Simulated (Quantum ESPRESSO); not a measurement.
# How AlN (P6_3mc) screens a charge (Quantum ESPRESSO)

Aim: the relaxed cell of AlN (P6_3mc) and its electronic and static dielectric tensors, which screen a charged defect from its periodic copies.

Method: Quantum ESPRESSO plane-wave DFT, PBEsol, GBRV 1.5 PBEsol potentials, in Quantum ESPRESSO 7.5.

### 1. The starting structure

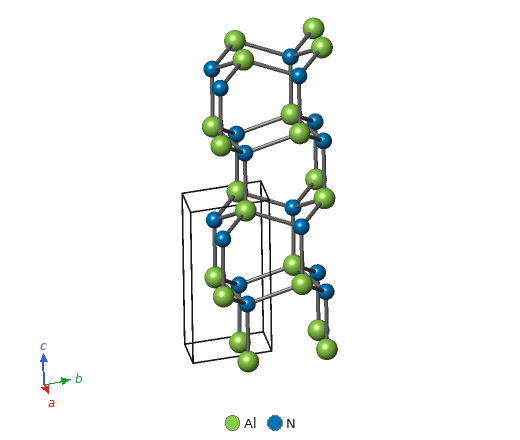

Start, viewed slightly off an axis; aluminium green, nitrogen blue. 2×2×2 cells are drawn. Some periodic images of atoms are drawn too.

### 2. Relaxing cell and atoms

Linear response needs a structure at rest, so cell and atoms are relaxed first, and a last SCF run takes the basis of the final cell.

The input, pw.in:

```
&CONTROL
  calculation = 'vc-relax'
  prefix = 'pwscf'
  outdir = './tmp'
  pseudo_dir = './pseudo'
  tprnfor = .true.
  tstress = .true.
  disk_io = 'low'
  nstep = 70
  forc_conv_thr = 0.00019
  etot_conv_thr = 0.0001
/
&SYSTEM
  ibrav = 0
  A = 3.1285881
  nat = 4
  ntyp = 2
  ecutwfc = 40
  ecutrho = 324
  nbnd = 12
  occupations = 'fixed'
/
&ELECTRONS
  conv_thr = 4d-09
  electron_maxstep = 100
  mixing_beta = 0.5
/
&IONS
  ion_dynamics = 'bfgs'
/
&CELL
  press_conv_thr = 0.3
/
ATOMIC_SPECIES
Al    26.9815 al_pbesol_v1.uspp.F.UPF
N     14.0070 n_pbesol_v1.2.uspp.F.UPF
CELL_PARAMETERS alat
   1.0000000000    0.0000000000    0.0000000000
  -0.5000000160    0.8660254125    0.0000000000
   0.0000000000    0.0000000000    1.6035843772
ATOMIC_POSITIONS alat
Al     0.4999999997    0.2886751346    0.8006488330
Al    -0.0000000157    0.5773502779    1.6024410216
N      0.4999999997    0.2886751346    1.4122976076
N     -0.0000000157    0.5773502779    0.6105054190
K_POINTS automatic
10 10 5 0 0 0
```

Run with:

```console
$ OMP_NUM_THREADS=1 mpirun -n 4 pw.x -nk 4 -in pw.in > pw.out
```

Log:

```text
[shortened: banners, details of potentials and solvers, and blank lines are left out]
     Message from routine setup:
     using ibrav=0 with symmetry is DISCOURAGED, use correct ibrav instead
     K-points division:     npool     =       4
     G-vector sticks info
     bravais-lattice index     =            0
     lattice parameter (alat)  =       5.9122  a.u.
     unit-cell volume          =     286.9883 (a.u.)^3
     number of atoms/cell      =            4
     number of atomic types    =            2
     number of electrons       =        16.00
     number of Kohn-Sham states=           12
     kinetic-energy cutoff     =      40.0000  Ry
     charge density cutoff     =     324.0000  Ry
     scf convergence threshold =      4.0E-09
     mixing beta               =       0.5000
     number of iterations used =            8  plain     mixing
     energy convergence thresh.=      1.0E-04
     force convergence thresh. =      1.9E-04
     press convergence thresh. =      3.0E-01
     Exchange-correlation= SLA  PW   PSX  PSC
                           (   1   4  10   8   0   0   0)
     nstep                     =           70
     crystal axes: (cart. coord. in units of alat)
               a(1) = (   1.000000   0.000000   0.000000 )
               a(2) = (  -0.500000   0.866025   0.000000 )
               a(3) = (   0.000000   0.000000   1.603584 )
     PseudoPot. # 1 for Al read from file:
     al_pbesol_v1.uspp.F.UPF
     Pseudo is Ultrasoft + core correction, Zval =  3.0
[...]
PseudoPot. # 2 for N  read from file:
     n_pbesol_v1.2.uspp.F.UPF
     Pseudo is Ultrasoft + core correction, Zval =  5.0
     atomic species   valence    mass     pseudopotential
     Al                3.00    26.98150     Al( 1.00)
     N                 5.00    14.00700     N ( 1.00)
     12 Sym. Ops. (no inversion) found ( 6 have fractional translation)
     site n.     atom                  positions (alat units)
         1        Al     tau(   1) = (   0.5000000   0.2886751   0.8006488  )
         2        Al     tau(   2) = (  -0.0000000   0.5773503   1.6024410  )
[...]
number of k points=    42
                       cart. coord. in units 2pi/alat
        k(    1) = (   0.0000000   0.0000000   0.0000000), wk =   0.0040000
        k(    2) = (   0.0000000   0.0000000   0.1247206), wk =   0.0080000
[...]
Dense  grid:    28159 G-vectors     FFT dimensions: (  36,  36,  60)
     Smooth grid:     9825 G-vectors     FFT dimensions: (  24,  24,  40)
     starting charge      15.9953, renormalised to      16.0000
     Self-consistent Calculation
     iteration #  1     ecut=    40.00 Ry     beta= 0.50
     total energy              =     -53.60061162 Ry
     estimated scf accuracy    <       1.13613732 Ry
     iteration #  2     ecut=    40.00 Ry     beta= 0.50
[...]
total energy              =     -53.94244420 Ry
     estimated scf accuracy    <       0.00000004 Ry
     iteration # 10     ecut=    40.00 Ry     beta= 0.50
[...]
k = 0.0000 0.0000 0.0000 (  1225 PWs)   bands (ev):
    -8.2580  -6.1090   0.8185   5.9851   5.9851   6.6490   6.6490   6.8453
    10.8052  13.2267  17.1833  17.7086
          k = 0.0000 0.0000 0.1247 (  1207 PWs)   bands (ev):
    -8.1064  -6.4025   1.3489   6.0036   6.0453   6.0453   6.5825   6.5825
    11.4876  13.3158  16.9395  17.6763
     [... the bands of further k-points are left out ...]
     highest occupied, lowest unoccupied level (ev):     6.8453   10.8052
!    total energy              =     -53.94244420 Ry
     estimated scf accuracy    <          2.5E-09 Ry
[...]
convergence has been achieved in  10 iterations
     Forces acting on atoms (cartesian axes, Ry/au):
     atom    1 type  1   force =     0.00000000    0.00000000   -0.00007189
     atom    2 type  1   force =    -0.00000000   -0.00000000   -0.00007189
[...]
number of scf cycles    =   1
     number of bfgs steps    =   0
     enthalpy           new  =     -53.9424442015 Ry
     new trust radius        =       0.0165373968 bohr
[...]
new unit-cell volume =    282.87628 a.u.^3 (    41.91794 Ang^3 )
[...]
CELL_PARAMETERS (alat=  5.91217467)
   0.995241867  -0.000000000  -0.000000000
  -0.497620949   0.861904748  -0.000000000
[...]
ATOMIC_POSITIONS (alat)
Al               0.4976209330        0.2873015798        0.7967288003
Al              -0.0000000157        0.5746031684        1.5946074752
[...]
Self-consistent Calculation
[...]
k = 0.0000 0.0000 0.0000 (  1225 PWs)   bands (ev):
[...]
k = 0.0000 0.0000 0.1254 (  1207 PWs)   bands (ev):
[...]
[... the bands of further k-points are left out ...]
     highest occupied, lowest unoccupied level (ev):     6.9986   11.0794
!    total energy              =     -53.94283963 Ry
[...]
convergence has been achieved in   4 iterations
     Forces acting on atoms (cartesian axes, Ry/au):
[...]
Total force =     0.000623     Total SCF correction =     0.000000
          total   stress  (Ry/bohr**3)                   (kbar)     P=        0.05
[...]
number of scf cycles    =   3
     number of bfgs steps    =   2
     enthalpy           old  =     -53.9428384566 Ry
     enthalpy           new  =     -53.9428396340 Ry
     CASE: enthalpy          _new < enthalpy          _old
     new trust radius        =       0.0007727581 bohr
[...]
new unit-cell volume =    282.92255 a.u.^3 (    41.92480 Ang^3 )
[...]
CELL_PARAMETERS (alat=  5.91217467)
[...]
ATOMIC_POSITIONS (alat)
[...]
Self-consistent Calculation
[...]
k = 0.0000 0.0000 0.0000 (  1225 PWs)   bands (ev):
[...]
k =-0.0000-0.0000 0.1254 (  1207 PWs)   bands (ev):
[...]
[... the bands of further k-points are left out ...]
     highest occupied, lowest unoccupied level (ev):     7.0052   11.0804
!    total energy              =     -53.94284095 Ry
[...]
convergence has been achieved in   4 iterations
     Forces acting on atoms (cartesian axes, Ry/au):
[...]
Total force =     0.000068     Total SCF correction =     0.000006
          total   stress  (Ry/bohr**3)                   (kbar)     P=       -0.05
[...]
bfgs converged in   5 scf cycles and   4 bfgs steps
[...]
End of BFGS Geometry Optimization
     Final enthalpy           =     -53.9428409457 Ry
[...]
new unit-cell volume =    282.90881 a.u.^3 (    41.92276 Ang^3 )
[...]
CELL_PARAMETERS (alat=  5.91217467)
[...]
ATOMIC_POSITIONS (alat)
[...]
Self-consistent Calculation
[...]
c_bands:  1 eigenvalues not converged
[...]
End of self-consistent calculation
          k = 0.0000 0.0000 0.0000 (  1213 PWs)   bands (ev):
    -8.1960  -5.9965   0.9077   6.1215   6.1215   6.7930   6.7930   7.0051
    11.0804  13.4878  17.4573  17.9484
          k =-0.0000-0.0000 0.1254 (  1189 PWs)   bands (ev):
    -8.0415  -6.2988   1.4492   6.1628   6.1825   6.1825   6.7257   6.7257
    11.7579  13.5793  17.2106  17.9137
     [... the bands of further k-points are left out ...]
     highest occupied, lowest unoccupied level (ev):     7.0051   11.0804
!    total energy              =     -53.94282881 Ry
[...]
The total energy is the sum of the following terms:
     one-electron contribution =      -2.18982024 Ry
     hartree contribution      =      11.26944308 Ry
     xc contribution           =     -19.57685241 Ry
     ewald contribution        =     -43.44559924 Ry
     convergence has been achieved in  12 iterations
     Forces acting on atoms (cartesian axes, Ry/au):
     atom    1 type  1   force =    -0.00000000   -0.00000000   -0.00003370
     atom    2 type  1   force =     0.00000000    0.00000000   -0.00003370
[...]
Total force =     0.000067     Total SCF correction =     0.000000
          total   stress  (Ry/bohr**3)                   (kbar)     P=       -0.20
  -0.00000167  -0.00000000  -0.00000000           -0.25       -0.00       -0.00
  -0.00000000  -0.00000167  -0.00000000           -0.00       -0.25       -0.00
[...]
JOB DONE.
```

It took 16 s on 4 MPI ranks of Arm Neoverse V1, shared host; peak memory 0.26 GiB; 62 s of CPU time.

The volume goes from 42.53 to 41.92 Å³, a change of -1.4 %.

### 3. Response to a field and to displacements

After an SCF run on the relaxed cell, ph.x solves the response to a uniform field (electronic tensor, Born charges) and to each displacement at the zone centre; dynmat.x imposes the sum rule and adds the polar modes' share, which gives the static tensor.

The input, pw.in:

```
&CONTROL
  calculation = 'scf'
  prefix = 'pwscf'
  outdir = './tmp'
  pseudo_dir = './pseudo'
  tprnfor = .true.
  disk_io = 'low'
/
&SYSTEM
  ibrav = 0
  A = 3.114989
  nat = 4
  ntyp = 2
  ecutwfc = 40
  ecutrho = 324
  nbnd = 12
  occupations = 'fixed'
/
&ELECTRONS
  conv_thr = 4d-09
  electron_maxstep = 100
  mixing_beta = 0.5
/
ATOMIC_SPECIES
Al    26.9815 al_pbesol_v1.uspp.F.UPF
N     14.0070 n_pbesol_v1.2.uspp.F.UPF
CELL_PARAMETERS alat
   0.9999999990   -0.0000000001    0.0000000000
  -0.5000000156    0.8660254117    0.0000000000
   0.0000000000    0.0000000000    1.6015838844
ATOMIC_POSITIONS alat
Al     0.4999999992    0.2886751343    0.7993849953
Al    -0.0000000157    0.5773502774    1.6001769375
N      0.4999999992    0.2886751343    1.4108007652
N     -0.0000000157    0.5773502774    0.6100088230
K_POINTS automatic
8 8 6 0 0 0
```

The input, ph.in:

```
dielectric tensors
&INPUTPH
  prefix = 'pwscf'
  outdir = './tmp'
  tr2_ph = 1d-15
  epsil = .true.
  trans = .true.
  fildyn = 'dyn'
  alpha_mix(1) = 0.5
/
0.0 0.0 0.0
```

The input, dynmat.in:

```
&INPUT
  fildyn = 'dyn'
  asr = 'crystal'
  lperm = .true.
/
```

Run with:

```console
$ OMP_NUM_THREADS=1 mpirun -n 4 pw.x -nk 4 -in pw.in > pw.out
$ OMP_NUM_THREADS=1 mpirun -n 4 ph.x -nk 4 -in ph.in > ph.out
$ OMP_NUM_THREADS=1 dynmat.x -in dynmat.in > dynmat.out
```

Log:

```text
[shortened: banners, details of potentials and solvers, and blank lines are left out]
[banner, memory and clock lines left out]
     ./tmp/pwscf.save/
     IMPORTANT: XC functional enforced from input :
     Exchange-correlation= PBESOL
                           (   1   4  10   8   0   0   0)
     Any further DFT definition will be discarded
     Please, verify this is what you really want
     G-vector sticks info
     Number and degeneracy of irreps per q-point
       N         xq(1)         xq(2)         xq(3)   N irreps
       1   0.000000000   0.000000000   0.000000000       8
        1   1   1   1   2   2   2   2
     Calculation of q =    0.0000000   0.0000000   0.0000000
     dielectric tensors
     bravais-lattice index     =            0
     lattice parameter (alat)  =       5.8865  a.u.
     unit-cell volume          =     282.9088 (a.u.)^3
     number of atoms/cell      =            4
     number of atomic types    =            2
     kinetic-energy cut-off    =      40.0000  Ry
     charge density cut-off    =     324.0000  Ry
     convergence threshold     =      1.0E-15
     beta                      =       0.5000
     number of iterations used =            4
     Exchange-correlation= PBESOL
                           (   1   4  10   8   0   0   0)
     crystal axes: (cart. coord. in units of alat)
               a(1) = (  1.0000 -0.0000  0.0000 )
               a(2) = ( -0.5000  0.8660  0.0000 )
               a(3) = (  0.0000  0.0000  1.6016 )
     Atoms inside the unit cell:
     site n.  atom      mass           positions (alat units)
        1  Al     26.9815   tau(    1) = (    0.50000    0.28868    0.79938  )
        2  Al     26.9815   tau(    2) = (   -0.00000    0.57735    1.60018  )
        3  N      14.0070   tau(    3) = (    0.50000    0.28868    1.41080  )
        4  N      14.0070   tau(    4) = (   -0.00000    0.57735    0.61001  )
     Computing dynamical matrix for
                    q = (   0.0000000   0.0000000   0.0000000 )
     13 Sym.Ops. (with q -> -q+G )
     G cutoff =  284.3780  (  27799 G-vectors)     FFT grid: ( 36, 36, 60)
     G cutoff =  140.4336  (   9655 G-vectors)  smooth grid: ( 24, 24, 40)
     number of k points=    40
                       cart. coord. in units 2pi/alat
        k(    1) = (   0.0000000   0.0000000   0.0000000), wk =   0.0052083
[... left out ...]
     PseudoPot. # 1 for Al read from file:
     al_pbesol_v1.uspp.F.UPF
     Pseudo is Ultrasoft + core correction, Zval =  3.0
[...]
PseudoPot. # 2 for N  read from file:
     n_pbesol_v1.2.uspp.F.UPF
     Pseudo is Ultrasoft + core correction, Zval =  5.0
     Mode symmetry, C_6v (6mm)  point group:
     Electric field:
     Dielectric constant
     Born effective charges as d Force / d E
     Atomic displacements:
     There are    8 irreducible representations
     Representation     1      1 modes -  To be done
     Representation     2      1 modes -  To be done
     Representation     3      1 modes -  To be done
     Representation     4      1 modes -  To be done
     Representation     5      2 modes -  To be done
     Representation     6      2 modes -  To be done
[... left out ...]
      Ex  (        2.52732       -0.00000        0.00000 )
      Ey  (       -0.00000        2.52732        0.00000 )
      Ez  (       -0.00000        0.00000        2.68883 )
           atom    2  Al    Mean Z*:        2.58116
      Ex  (        2.52732       -0.00000        0.00000 )
      Ey  (       -0.00000        2.52732        0.00000 )
      Ez  (       -0.00000       -0.00000        2.68883 )
           atom    3  N     Mean Z*:       -2.57939
      Ex  (       -2.52618       -0.00000        0.00000 )
      Ey  (       -0.00000       -2.52618        0.00000 )
      Ez  (       -0.00000       -0.00000       -2.68580 )
           atom    4  N     Mean Z*:       -2.57939
      Ex  (       -2.52618       -0.00000       -0.00000 )
      Ey  (       -0.00000       -2.52618       -0.00000 )
      Ez  (        0.00000        0.00000       -2.68580 )
          Effective charges Sum: Mean:        0.00353
              0.00227       -0.00000       -0.00000
[... left out ...]
          Effective charges (d Force / dE) in cartesian axis with asr applied:
           atom    1  Al    Mean Z*:        2.58027
      E*x (        2.52675        0.00000        0.00000 )
      E*y (        0.00000        2.52675        0.00000 )
      E*z (        0.00000        0.00000        2.68732 )
           atom    2  Al    Mean Z*:        2.58027
      E*x (        2.52675        0.00000        0.00000 )
      E*y (        0.00000        2.52675        0.00000 )
      E*z (        0.00000       -0.00000        2.68732 )
           atom    3  N     Mean Z*:       -2.58027
      E*x (       -2.52675       -0.00000        0.00000 )
      E*y (       -0.00000       -2.52675        0.00000 )
      E*z (       -0.00000       -0.00000       -2.68732 )
           atom    4  N     Mean Z*:       -2.58027
      E*x (       -2.52675       -0.00000       -0.00000 )
      E*y (       -0.00000       -2.52675       -0.00000 )
      E*z (        0.00000        0.00000       -2.68732 )
     Representation #   1 mode #   1
     Self-consistent Calculation
[... left out ...]
     Self-consistent Calculation
[... left out ...]
     Self-consistent Calculation
[... left out ...]
          Dielectric constant in cartesian axis
          (       4.512086623       0.000000066       0.000000000 )
          (       0.000000066       4.512086552       0.000000000 )
          (      -0.000000000       0.000000000       4.732727786 )
[... left out ...]
     freq (    1) =      -0.227707 [THz] =      -7.595483 [cm-1]
     freq (    2) =      -0.227707 [THz] =      -7.595482 [cm-1]
     freq (    3) =       0.115292 [THz] =       3.845732 [cm-1]
     freq (    4) =       7.029473 [THz] =     234.477965 [cm-1]
     freq (    5) =       7.029473 [THz] =     234.477970 [cm-1]
     freq (    6) =      16.286427 [THz] =     543.256714 [cm-1]
     freq (    7) =      18.258814 [THz] =     609.048469 [cm-1]
     freq (    8) =      19.593340 [THz] =     653.563467 [cm-1]
     freq (    9) =      19.593340 [THz] =     653.563481 [cm-1]
     freq (   10) =      19.931614 [THz] =     664.847094 [cm-1]
     freq (   11) =      19.931615 [THz] =     664.847108 [cm-1]
     freq (   12) =      21.420736 [THz] =     714.518853 [cm-1]
[... left out ...]
     freq (   1-   2) =         -7.6  [cm-1]   --> E_1             I+R
     freq (   3-   3) =          3.8  [cm-1]   --> A_1             I+R
     freq (   4-   5) =        234.5  [cm-1]   --> E_2             R
     freq (   6-   6) =        543.3  [cm-1]   --> B_1
     freq (   7-   7) =        609.0  [cm-1]   --> A_1             I+R
     freq (   8-   9) =        653.6  [cm-1]   --> E_2             R
     freq (  10-  11) =        664.8  [cm-1]   --> E_1             I+R
     freq (  12-  12) =        714.5  [cm-1]   --> B_1
```

The job ended after 74 s (4 MPI ranks; peak memory 0.34 GiB).

dynmat.x ends with

```
# mode   [cm-1]    [THz]      IR
    1     -0.00   -0.0000    0.0000
    2     -0.00   -0.0000    0.0000
    3      0.00    0.0000    0.0000
    4    234.48    7.0295    0.0000
    5    234.48    7.0295    0.0000
    6    543.26   16.2864    0.0000
    7    609.08   18.2598   36.1399
    8    653.56   19.5933    0.0000
    9    653.56   19.5933    0.0000
   10    664.88   19.9327   31.9502
   11    664.88   19.9327   31.9502
   12    714.52   21.4207    0.0000

Electronic dielectric permittivity tensor (relative, adimensional)
         4.512087    0.000000   -0.000000
         0.000000    4.512087    0.000000
         0.000000    0.000000    4.732728

 ... with zone-center polar mode contributions
         8.189040    0.000000    0.000000
         0.000000    8.189040    0.000000
         0.000000    0.000000    9.688846
```

Electronic dielectric tensor:

```
4.51 0.00 0.00
0.00 4.51 0.00
0.00 0.00 4.73
```

Static dielectric tensor:

```
8.19 0.00 0.00
0.00 8.19 0.00
0.00 0.00 9.69
```

Optical modes at the zone centre without the long-range field (cm⁻¹): 234, 234, 543, 609, 654, 654, 665, 665, 715.

### 4. Results

- electronic dielectric constant, mean: 4.59
- static dielectric constant, mean: 8.69
- lowest optical mode: 234 cm⁻¹
- highest optical mode without the long-range field: 715 cm⁻¹

What this shows: The electrons alone screen by 4.59 on average and the ions raise this to 8.69, so the ions give 47 % of the static constant. The static tensor is anisotropic, from 8.19 to 9.69. All optical modes are real, so the cell is stable against zone-centre distortions; other wavevectors weren't tested. A semilocal functional tends to give too large an electronic constant, the mesh wasn't converged for it, and all is harmonic and at 0 K.

[Logs are printed without paths, hosts, clocks, repeated set-up lines and the standing remarks that a program may print on its own settings, such as how far it seeks lower states.]

[Hosts, paths, dates, database ids (printed as entryN), source tags and the programs' standing remarks are cut or masked in the printed files.]
